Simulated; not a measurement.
# Formation energy of P_N in Si₃N₄

P on an N site (P_N) in Si₃N₄ (P6₃/m), in a supercell of 126 atoms. The energies are PBEsol results of an electronic-structure code. Formation energies are given with chemical potentials of the pure elements. For N that is the N-rich limit. Other conditions shift all charge states alike, by an amount that depends on the compounds of P too. Each straight piece belongs to one charge state, whose charge is the slope; dots mark the transition levels.

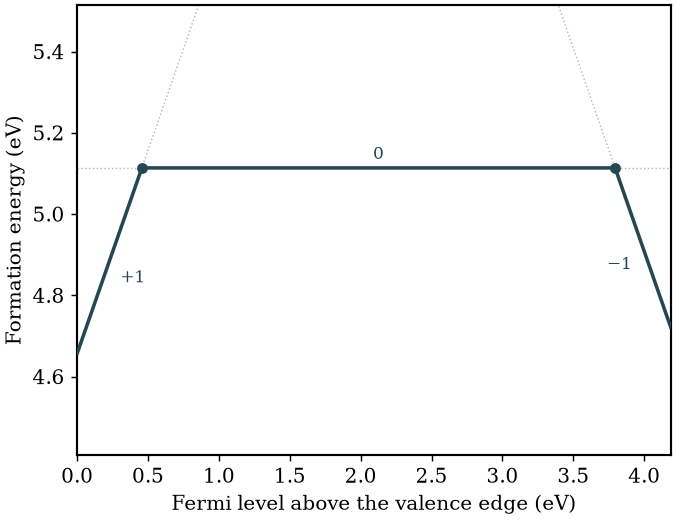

As the Fermi level rises through the gap, the lowest state goes +1 → 0 → −1. The transition levels are ε(+1/0) = 0.46 eV and ε(0/−1) = 3.79 eV, counted from the valence edge.

Charge states from +1 to −1 were run. The corrections for finite cell size reach 0.30 eV. The gap of 4.19 eV is that of PBEsol, which is as a rule too small; with a hybrid functional levels can move by an eV or more too. P is taken from the pure element. If one of its compounds is more stable under these conditions, the defect costs more, by the same amount in every charge state.

Values given without a source come from calculations.

Wall times in the study that this comes from, which may hold more runs than are used here, all on 4 threads of Arm Neoverse V2, shared host:

| run | level | formula | atoms | charge | k-mesh | cutoff | runs | wall time |
| --- | --- | --- | --- | --- | --- | --- | --- | --- |
| relaxation of atoms | PBEsol, spin-polarised | Si54PN71 | 126 | -1 | 1×1×1 | 420 eV | 1 | 9.8 min |
| relaxation of atoms | PBEsol | Si54PN71 | 126 | 0 | 1×1×1 | 420 eV | 1 | 4.6 min |
| relaxation of atoms | PBEsol, spin-polarised | Si54PN71 | 126 | +1 | 1×1×1 | 420 eV | 1 | 9.8 min |
| relaxation of atoms | PBEsol | Si3N4 | 42 | 0 | 1×1×3 | 420 eV | 1 | 11 s |
| SCF and bands | PBEsol | Si3N4 | 14 | 0 | 4×4×9 | 420 eV | 2 | 12 s each |
| SCF and fields at the nuclei, from a saved state | PBEsol, spin-polarised | Si54PN71 | 126 | -1 | 2×2×2 | 420 eV | 1 | 8 min |
| SCF, from a saved state | PBEsol | Si54PN71 | 126 | 0 | 2×2×2 | 420 eV | 3 | 3 to 3.3 min each |
| SCF and fields at the nuclei, from a saved state | PBEsol, spin-polarised | Si54PN71 | 126 | +1 | 2×2×2 | 420 eV | 1 | 7.6 min |
| SCF | PBEsol | Si3N4 | 42 | 0 | 2×2×6 | 420 eV | 1 | 17 s |
| place-levels (post-processing) | PBEsol | Si54PN71 | 126 | 0 | – | – | 1 | 0.44 s |

Each time is that of one step. Some steps read the files of earlier runs, which need not all be listed here.
